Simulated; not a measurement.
# Optical response of a layer of CdH2O2 (model structure), part 2 of 2

Wanted: the polarisability per area and the absorbance of a CdH2O2 (model structure) sheet. The structure is a model built here, which may or may not match a known phase.

DFT, PBE, plane-wave PAW, default files, scalar-relativistic, independent-particle optical response without local fields.

So far: Set-up; Relaxation.

## (3) Ground state and bands

The self-consistent density comes first; it also tells whether there is a gap, which decides the occupations and the need for a Drude term.

This step: DFT, PBE, plane-wave PAW, default files, scalar-relativistic, ground state.

The cell differs from the one that the last finished run ended in (c 32.406 → 19.120 Å).

input.yaml reads:

```yaml
crystal:
  lattice:
    - [3.5766422411, -3.0e-09, 0.0]
    - [-1.7883211179, 3.0974630425, 0.0]
    - [0.0, 0.0, 19.12]
  atoms:
    - { symbol: Cd, position: [0.3333333333, 0.6666666667, 0.5] }
    - { symbol: O, position: [0.0, 0.0, 0.5571676281] }
    - { symbol: O, position: [0.6666666667, 0.3333333333, 0.4428323719] }
    - { symbol: H, position: [0.0, 0.0, 0.60780676] }
    - { symbol: H, position: [0.6666666667, 0.3333333333, 0.39219324] }
kpoints:
  mp_grid: { grid: [9, 9, 1] }
  band_path:
    path:
      - [0.0, 0.0, 0.0]
      - [0.5, 0.0, 0.0]
      - [0.33333333, 0.33333333, 0.0]
      - [0.0, 0.0, 0.0]
    npoints: 20
scf:
  occupations: { method: fermi_dirac, width: 0.05 }
  n_extra_bands: 9
hamiltonian:
  xc: pbe
  pseudopotentials: { kind: paw }
output:
  forces: true
  stress: true
  populations: true
  write_bands: true
```

Run with:

```
$ dft run input.yaml --threads 4 --pin off --max-ram 8192MiB --backend cpu --events-out ev --progress --plain --runs-dir out
```

Numbers of over 12 decimals in the logs are rounded to 6 here.

Log:

```text
[...]
Crystal: 5 atoms, lattice volume = 211.821 Å³
Basis set: ecut = 420 eV, 4077 PW (Γ), exchange–correlation on 48×48×256 points (8 copies of the dense FFT grid, shifted against one another)
Bands: 26, of which v1, the nominal top of the filled ones, is band 17 counted from 1 (16 counted from 0)
Symmetry: 12 space group operations
[...]
k-points: 12 of 81
[...]
SCF iter   1: F=—  HF=-9421.173596 eV  |F-HF|=—  |Δ(HF+E_count)|=         —  Δρ=1.67e-3  dr2=7.66e-3  ethr=1.77e-3  ⟨swp⟩=6.5  Hψ=1565  notcnv=0  defer=2
[...]
SCF iter   7: F=-9421.171302 eV  HF=-9421.171302 eV  |F-HF|=2.66e-9  |Δ(HF+E_count)|=   6.21e-8  Δρ=2.07e-6  dr2=7.23e-9  ethr=1.63e-10  ⟨swp⟩=5.8  Hψ=1350  notcnv=0
SCF 1 converged in 7 iterations: F = -9421.171302 eV  dr2 = 7.23e-9
[...]
NSCF: frozen V_eff on 61 k-points
SCF converged after 7 iterations
an eigenvalue changed by more than its tolerance at an iteration that met the thresholds in force, so the SCF went on 1 time: the last check found none over its tolerance
Free energy (F): -9421.171302 eV
[...]
Internal energy: -9421.171302 eV  (E = F + TS)
E sigma→0 (E₀):  -9421.171302 eV
Fermi energy:    -0.908683 eV
[...]
--- Forces (eV/Å), atoms counted from 1 ---
  atom   1  Cd     0.00000000     0.00000000     0.00000000
  atom   2  O     -0.00000000     0.00000000     0.00007500
  atom   3  O      0.00000000    -0.00000000    -0.00007500
  atom   4  H      0.00000000    -0.00000000    -0.00041145
  atom   5  H     -0.00000000     0.00000000     0.00041145
  max |Σ_I F_I| component: 2.36e-18 eV/Å
--- Stress (GPa, compression-positive) ---
        0.005859       0.000000       0.000000
        0.000000       0.005859      -0.000000
        0.000000      -0.000000      -0.000440
  P = ⅓ Tr σ = 0.0038 GPa (0.038 kbar)
--- Band table (eV; the first three rows and the last of 12) ---
  k-point 0: bands = [... 13 lower, -3.0224, -3.0224, -2.1276, -2.1276, 0.1660, 1.4089, 2.2909, 3.1080, ... 5 higher]
  k-point 1: bands = [... 13 lower, -3.3497, -3.0841, -2.3690, -2.1497, 0.5701, 1.6242, 2.4950, 3.2938, ... 5 higher]
  k-point 2: bands = [... 13 lower, -3.9646, -3.2822, -2.9427, -2.1706, 1.4772, 2.1933, 3.0914, 3.8223, ... 5 higher]
  k-point 11: bands = [... 13 lower, -5.2474, -3.7187, -3.1742, -3.1742, 4.8993, 5.3365, 5.3365, 6.1702, ... 5 higher]
--- Löwdin populations: 5 sites ---
  site symbol       q [e]
     0     Cd     18.5507
     1      O      6.9750
     2      O      6.9750
     3      H      0.6150
     4      H      0.6150
  spilling = 0.007918 (of n_electrons = 34.000000)
```

Run time: 2 s. Hardware: 4 threads of Intel Xeon Platinum 8488C (Sapphire Rapids), shared host; peak memory 0.58 GiB; 7.1 s of CPU time.

This step gave:

```
free energy                  : -9421.1713 eV
Fermi energy                 : -0.9087 eV
gap by band count            : 2.294 eV
electrons                    : 34
symmetry operations          : 12
gap on the k-mesh            : 2.294 eV
gap on the path              : 2.294 eV
least direct gap on the path : 2.294 eV
```

There is a gap, 2.29 eV on the path, so no carriers' term is needed.

The electronic bands at the labelled points (eV, zero at the Fermi level; v1 is the highest filled band, c1 the lowest empty one):

| point | v4 | v3 | v2 | v1 | c1 | c2 | c3 | c4 |
| --- | --- | --- | --- | --- | --- | --- | --- | --- |
| Γ | -2.11 | -2.11 | -1.22 | -1.22 | 1.07 | 2.32 | 3.20 | 4.02 |
| M | -3.56 | -3.27 | -2.90 | -1.22 | 4.95 | 5.00 | 6.22 | 6.24 |
| K | -4.34 | -2.81 | -2.27 | -2.27 | 5.81 | 6.25 | 6.25 | 7.08 |
| Γ | -2.11 | -2.11 | -1.22 | -1.22 | 1.07 | 2.32 | 3.20 | 4.02 |

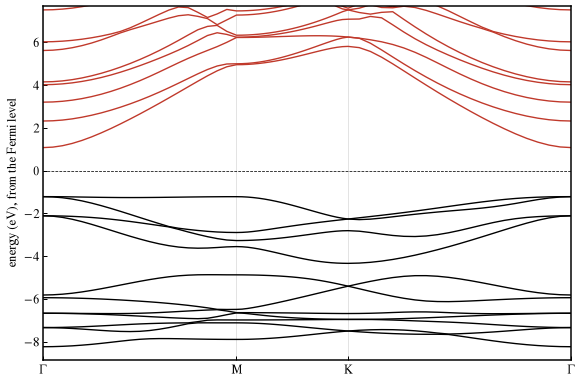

Electronic bands along the path; lines of filled and empty bands in two colours.

## (4) Spectrum

With the density converged, the vertical transitions are summed over the zone.

This step: DFT, PBE, plane-wave PAW, default files, scalar-relativistic, independent-particle optical response without local fields.

input.yaml, the sections that differ from step 3:

```yaml
kpoints:
  mp_grid: { grid: [9, 9, 1] }
scf:
  occupations: { method: fixed }
output:
  optics:
    e_range: [0, 12]
    de: 0.05
    sigma: 0.15
    nscf_kmesh: { grid: [12, 12, 1] }
    bands: { spectra_wanted_up_to: 12 }
# crystal, hamiltonian: as in step 3
```

Log:

```text
[...]
Crystal: 5 atoms, lattice volume = 211.821 Å³
Basis set: ecut = 420 eV, 4077 PW (Γ)
Bands: 22, of which v1, the nominal top of the filled ones, is band 17 counted from 1 (16 counted from 0)
Symmetry: 12 space group operations
[...]
k-points: 12 of 81
[...]
SCF iter   1: F=—  HF=-9421.173895 eV  |F-HF|=—  |Δ(HF+E_count)|=         —  Δρ=1.72e-3  dr2=7.69e-3  ethr=1.77e-3  ⟨swp⟩=4.8  Hψ=1087  notcnv=0  defer=30
[...]
SCF iter  10: F=-9421.171420 eV  HF=-9421.171420 eV  |F-HF|=0.00e0  |Δ(HF+E_count)|=    0.00e0  Δρ=1.54e-8  dr2=3.66e-13  ethr=1.00e-12  ⟨swp⟩=10.2  Hψ=1178  notcnv=0
SCF 1 converged in 10 iterations: F = -9421.171420 eV  dr2 = 3.66e-13
[...]
output.optics: what the bands over the 47 summed would add to eps1, eps2 and the energy-loss function is held between a lower and an upper bound (9 Lanczos steps). eps1, eps2 and their loss function (loss_summed_bands) are given on every row as the summed bands alone make them. Along an axis, on a row where the two bounds hold the loss function to about 1 % of the greater of itself and 0.5 % of |1/eps|, its cell (loss_completed) is given, with the completed eps1 and eps2 that it is formed of (a cell that is left empty reads nan in the table and null in the record). The two bounds hold it so along every axis on all 241 rows up to 12.000 eV. [rest of the remark cut]
SCF converged after 10 iterations
Free energy (F): -9421.171420 eV
[...]
Internal energy: -9421.171420 eV  (E = F + TS)
E sigma→0 (E₀):  -9421.171420 eV
Fermi energy:    -2.127583 eV
[...]
--- Band table (eV; the first three rows and the last of 12) ---
  k-point 0: bands = [... 13 lower, -3.0224, -3.0224, -2.1276, -2.1276, 0.1663, 1.4106, 2.2775, 3.0904, ... 1 higher]
  k-point 1: bands = [... 13 lower, -3.3496, -3.0841, -2.3690, -2.1497, 0.5705, 1.6259, 2.4813, 3.2765, ... 1 higher]
  k-point 2: bands = [... 13 lower, -3.9646, -3.2822, -2.9427, -2.1705, 1.4777, 2.1951, 3.0778, 3.8051, ... 1 higher]
  k-point 11: bands = [... 13 lower, -5.2473, -3.7187, -3.1742, -3.1742, 4.8994, 5.3373, 5.3373, 6.1716, ... 1 higher]
```

Wall time 9.3 s (4 threads); peak memory 1.1 GiB; 34 s of CPU time.

This step gave:

```
static polarisability along x                         : 1.012 Å
onset (0.5 % absorbance, or the direct gap if higher) : 3.053 eV
strongest absorbance peak                             : 11.68 eV
peak absorbance                                       : 6.327 %
least direct gap on the mesh                          : 2.294 eV
bands summed                                          : 47
spectra valid up to                                   : 16.81 eV
program's estimate of the k-sum error in Im epsilon   : 0.13 %
electrons in the f-sum                                : 8.416
```

The absorbance of the free sheet, E ∥ x or y has structure finer than the step of the table below, so its rows give means over 0.5 eV, whole bins alone (the curve runs from 0 to 12 eV). Peaks (eV: height): 3.70: 2.66, 7.80: 5.55, 10.45: 5.77, 11.70: 6.31.

The absorbance of the free sheet, E ∥ x or y by photon energy; means over each step:

| photon energy (eV) | absorbance of the free sheet, E ∥ x or y (%) |
| --- | --- |
| 1.5 | 0 |
| 2.0 | 0.00161 |
| 2.5 | 0.103 |
| 3.0 | 0.597 |
| 3.5 | 2.38 |
| 4.0 | 2.34 |
| 4.5 | 1.90 |
| 5.0 | 1.67 |
| 5.5 | 2.30 |
| 6.0 | 2.65 |
| 6.5 | 2.70 |
| 7.0 | 3.28 |
| 7.5 | 4.25 |
| 8.0 | 4.69 |
| 8.5 | 4.22 |
| 9.0 | 3.97 |
| 9.5 | 3.60 |
| 10.0 | 3.83 |
| 10.5 | 5.05 |
| 11.0 | 3.53 |
| 11.5 | 5.58 |

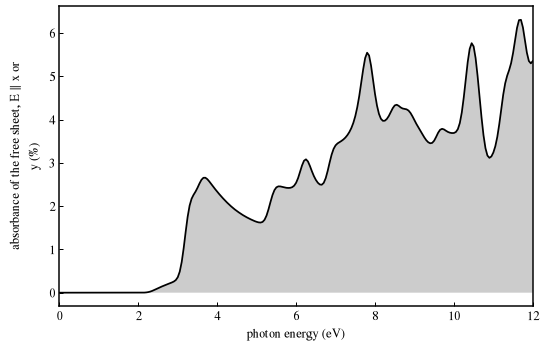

Absorbance of the free sheet, E ∥ x or y against photon energy.

The Im polarisability per area, E ∥ x or y has structure finer than the step of the table below, so its rows give means over 0.5 eV, whole bins alone (the curve runs from 0 to 12 eV). Peaks (eV: height): 3.65: 1.17, 6.25: 0.800, 7.80: 1.18, 10.45: 0.921, 11.65: 0.908.

The Im polarisability per area, E ∥ x or y by photon energy; means over each step:

| photon energy (eV) | Im polarisability per area, E ∥ x or y (Å) |
| --- | --- |
| 1.5 | 0 |
| 2.0 | 0.00115 |
| 2.5 | 0.0630 |
| 3.0 | 0.306 |
| 3.5 | 1.09 |
| 4.0 | 0.946 |
| 4.5 | 0.676 |
| 5.0 | 0.534 |
| 5.5 | 0.671 |
| 6.0 | 0.711 |
| 6.5 | 0.673 |
| 7.0 | 0.761 |
| 7.5 | 0.929 |
| 8.0 | 0.971 |
| 8.5 | 0.814 |
| 9.0 | 0.723 |
| 9.5 | 0.617 |
| 10.0 | 0.625 |
| 10.5 | 0.797 |
| 11.0 | 0.522 |
| 11.5 | 0.807 |

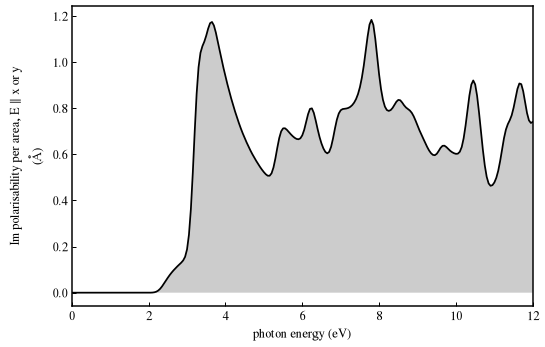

Im polarisability per area, E ∥ x or y against photon energy.

Table of Re polarisability per area, E ∥ x or y by photon energy:

| photon energy (eV) | Re polarisability per area, E ∥ x or y (Å) |
| --- | --- |
| 0.0 | 1.01 |
| 0.5 | 1.02 |
| 1.0 | 1.04 |
| 1.5 | 1.09 |
| 2.0 | 1.18 |
| 2.5 | 1.35 |
| 3.0 | 1.70 |
| 3.5 | 1.37 |
| 4.0 | 0.748 |
| 4.5 | 0.663 |
| 5.0 | 0.742 |
| 5.5 | 0.829 |
| 6.0 | 0.795 |
| 6.5 | 0.631 |
| 7.0 | 0.759 |
| 7.5 | 0.755 |
| 8.0 | 0.239 |
| 8.5 | 0.340 |
| 9.0 | 0.220 |
| 9.5 | 0.324 |
| 10.0 | 0.367 |
| 10.5 | 0.193 |
| 11.0 | 0.349 |
| 11.5 | 0.423 |
| 12.0 | 0.216 |

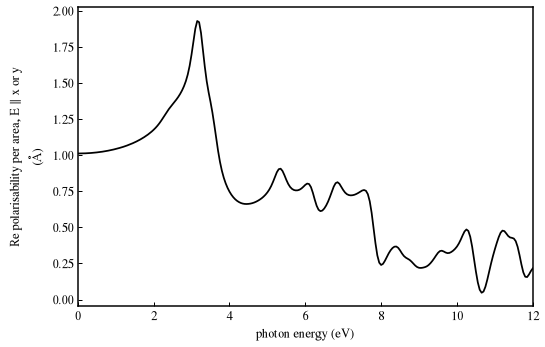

Re polarisability per area, E ∥ x or y, plotted against photon energy.

## (5) Static response with local fields

A static field by perturbation theory: the induced potential is included, and the Born charges come with it.

This step: DFT, PBE, plane-wave PAW, default files, scalar-relativistic, static field response by perturbation theory with local fields.

input.yaml, the sections that differ from step 4:

```yaml
crystal:
  lattice:
    - [3.5766422411, -3.0e-09, 0.0]
    - [-1.7883211179, 3.0974630425, 0.0]
    - [0.0, 0.0, 19.12]
  atoms:
    - { symbol: Cd, position: [0.3333333333, 0.6666666667, 0.5] }
    - { symbol: O, position: [0.0, 0.0, 0.5571676281] }
    - { symbol: O, position: [0.6666666667, 0.3333333333, 0.4428323719] }
    - { symbol: H, position: [0.0, 0.0, 0.60780676] }
    - { symbol: H, position: [0.6666666667, 0.3333333333, 0.39219324] }
  periodic: [true, true, false]
dielectric: {}
# kpoints, scf, hamiltonian: as in step 4
# output: removed
```

Log:

```text
[...]
Warning: crystal.symmetry: narrowed to the stabiliser of the run's FFT grids — unitary ops 12 → 6. A dielectric: run reduces its k-points by its symmetry operations and, unless it solves one direction alone, fills in the field directions that it does not solve by them, which is exact only for operations that map its FFT grids onto themselves: under any other, a row that it fills in would bear another direction's share of the grids' error, or an atom's Born charges a like atom's. Excluded: 6 operations. The run can therefore solve more perturbations, solve them on more k-points, or both, and cost more. [rest of the remark cut]
[...]
Crystal: 5 atoms, lattice volume = 355.012 Å³
Basis set: ecut = 420 eV, 6809 PW (Γ), exchange–correlation on 48×48×432 points (8 copies of the dense FFT grid, shifted against one another)
Bands: 22, of which v1, the nominal top of the filled ones, is band 17 counted from 1 (16 counted from 0)
Symmetry: 12 space group operations
k-points: 25 of 81 (irreducible under 2 space group operations, time reversal used)
[...]
SCF iter   1: F=—  HF=-9421.172119 eV  |F-HF|=—  |Δ(HF+E_count)|=         —  Δρ=1.30e-3  dr2=7.84e-3  ethr=1.77e-3  ⟨swp⟩=5.7  Hψ=2383  notcnv=0  defer=74
[...]
SCF iter   9: F=-9421.171258 eV  HF=-9421.171258 eV  |F-HF|=6.73e-11  |Δ(HF+E_count)|=  5.44e-10  Δρ=1.23e-7  dr2=3.24e-11  ethr=1.00e-12  ⟨swp⟩=14.4  Hψ=3350  notcnv=0
SCF 1 converged in 9 iterations: F = -9421.171258 eV  dr2 = 3.24e-11
[...]
DFPT response loops at Γ: preconditioner auto → none (the input reference at scf.mixing.eps_inf says where Resta's filter doesn't serve); β = 0.50; Broyden in place of MSR1
── the response to a field inside a basis, on 10×10×1 k-points: an SCF that follows is theirs, and a resumed run solves both again ──
Bands: 18, of which v1, the nominal top of the filled ones, is band 17 counted from 1 (16 counted from 0)
k-points: 30 of 100 (irreducible under 2 space group operations, time reversal used)
[...]
Eigensolver: Dense (30 Hₖ)
SCF iter   1: F=—  HF=-9421.167617 eV  |F-HF|=—  |Δ(HF+E_count)|=         —  Δρ=1.94e-4  dr2=2.89e-5  ethr=1.00e-1
[...]
SCF iter   4: F=-9421.167625 eV  HF=-9421.167625 eV  |F-HF|=9.88e-9  |Δ(HF+E_count)|=   5.74e-7  Δρ=3.52e-6  dr2=1.82e-8  ethr=1.06e-8
SCF 1 converged in 4 iterations: F = -9421.167625 eV  dr2 = 1.82e-8
[...]
SCF converged after 9 iterations
Free energy (F): -9421.171258 eV
[...]
Internal energy: -9421.171258 eV  (E = F + TS)
E sigma→0 (E₀):  -9421.171258 eV
Fermi energy:    -4.514948 eV
[...]
--- Band table (eV; the first three rows and the last of 25) ---
  k-point 0: bands = [... 13 lower, -5.4098, -5.4098, -4.5149, -4.5149, -2.2213, -0.9833 (-0.9833°), -0.0266 (-0.0519°?), 0.2398, ... 1 higher]
  k-point 1: bands = [... 13 lower, -5.7370, -5.4716, -4.7564, -4.5371, -1.8170, -0.7684 (-0.7684°), 0.1771 (0.1493°?), 0.4388, ... 1 higher]
  k-point 2: bands = [... 13 lower, -6.3520, -5.6697, -5.3301, -4.5580, -0.9097 (-0.9097°), -0.1992 (-0.1992°), 0.7702 (0.7396°?), 1.0227, ... 1 higher]
  k-point 24: bands = [... 13 lower, -7.1726, -6.3664, -5.3024, -5.1443, 0.8111 (0.8111°), 1.1723 (1.1723°), 2.1098 (2.1075°), 2.5566, ... 1 higher]
  ° read free of the cell's end (the report's vacuum.weakly_bound_levels)
  °? not known for the slab's own: over its row's bound_up_to_ev there, or no deeper under its free states than its continued_xc_part_ev in size
--- Dielectric response (ions clamped): 3 representative field directions + reference, inside a basis on a mesh of 100 k-points (Σ response iterations 18) ---
  ε∞ (high-frequency dielectric tensor):
        1.385925     0.000000     0.000000
        0.000000     1.385925     0.000000
        0.000000     0.000000     1.108017
  α∞ (the layer's polarisability for a field applied outside it; Å, Gaussian; ε∞ is over the cell's 32.045 Å):
        0.984135     0.000000     0.000000
        0.000000     0.984135     0.000000
        0.000000     0.000000     0.275449
  Born effective charges Z* (e; rows j = field, columns β = displacement):
    site 0:
         2.53355   -0.00000    0.00000
         0.00000    2.53355   -0.00000
         0.00000   -0.00000    0.62287
    site 1:
        -1.48237    0.00000   -0.00000
        -0.00000   -1.48237   -0.00000
        -0.00000    0.00000   -0.34918
    site 2:
        -1.48237    0.00000   -0.00000
         0.00000   -1.48237   -0.00000
        -0.00000    0.00000   -0.34918
    site 3:
         0.21560   -0.00000   -0.00000
        -0.00000    0.21560    0.00000
        -0.00000    0.00000    0.03774
    site 4:
         0.21560   -0.00000   -0.00000
        -0.00000    0.21560    0.00000
        -0.00000    0.00000    0.03774
  Z* charge neutrality: 2.736e-3 e pre-enforcement
  solved inside a basis spanned on kpoints, on 10×10×1 k-points, its susceptibility summed on 14×14×1: ε∞ is read to err by 2.0e-3, Z* by 2.2e-2 e (field_mesh: kpoints solves on kpoints); Z* is corrected for what the basis lacks
```

Run time: 28 s. Hardware: 4 threads; peak memory 1.3 GiB; 100 s of CPU time.

Read-outs, printed or worked out from the files:

| Property | Result |
| --- | --- |
| static polarisability along x | 0.9841 Å |

Polarisability per area with local fields (Å):

```
0.9841 0.0000 0.0000
0.0000 0.9841 0.0000
0.0000 0.0000 0.2754
```

Diagonal elements. Born, by row:

| atom | Z*xx (e) | Z*yy (e) | Z*zz (e) |
| --- | --- | --- | --- |
| Cd1 | 2.534 | 2.534 | 0.623 |
| O2 | -1.482 | -1.482 | -0.349 |
| O3 | -1.482 | -1.482 | -0.349 |
| H4 | 0.216 | 0.216 | 0.038 |
| H5 | 0.216 | 0.216 | 0.038 |

The principal values of the polarisability per area with local fields are 0.2754, 0.9841 and 0.9841 Å.

## (6) Summary of results

* gap on the path: 2.29 eV
* least direct gap on the path: 2.29 eV
* static polarisability along x: 1.01 Å
* onset (0.5 % absorbance, or the direct gap if higher): 3.05 eV
* strongest absorbance peak: 11.7 eV
* peak absorbance: 6.33 %
* static polarisability along x (static response with local fields): 0.984 Å

What this shows: At this level (PBE, independent particles) the CdH2O2 sheet has a static in-plane polarisability of 1.01 Å (0.98 Å with local fields) and absorbs 0.0 % of green light at normal incidence. The gap on the path is direct, 2.29 eV. The absorbance passes 0.5 % only at 3.05 eV, 0.76 eV above the least direct gap: the lowest transitions are weak or forbidden for this polarisation, or few states take part. In the base run the highest peak of the absorbance is 6.3 % of normally incident light, at 11.68 eV (E ∥ x, up to 12 eV). With local fields and the functional's kernel the static response is 0.984 against 1.01 for independent particles (-3 %). In the base spectrum excitons and phonon-assisted transitions are missing, and so are local fields; PBE gaps are as a rule too small, which pulls the onset down and the polarisability up. In the base run ε includes the program's bounded estimate of what the bands above those summed add. In the base run the cell is 19.1 Å high, and the in-plane polarisability is (ε − 1) times that height over 4π; a run in another cell uses its own height.

[Logs are printed without paths, hosts, clocks, repeated set-up lines and the standing remarks that a program may print on its own settings, such as how far it seeks lower states.]

[Hosts, paths, dates, database ids (printed as entryN), source tags and the programs' standing remarks are cut or masked in the printed files.]
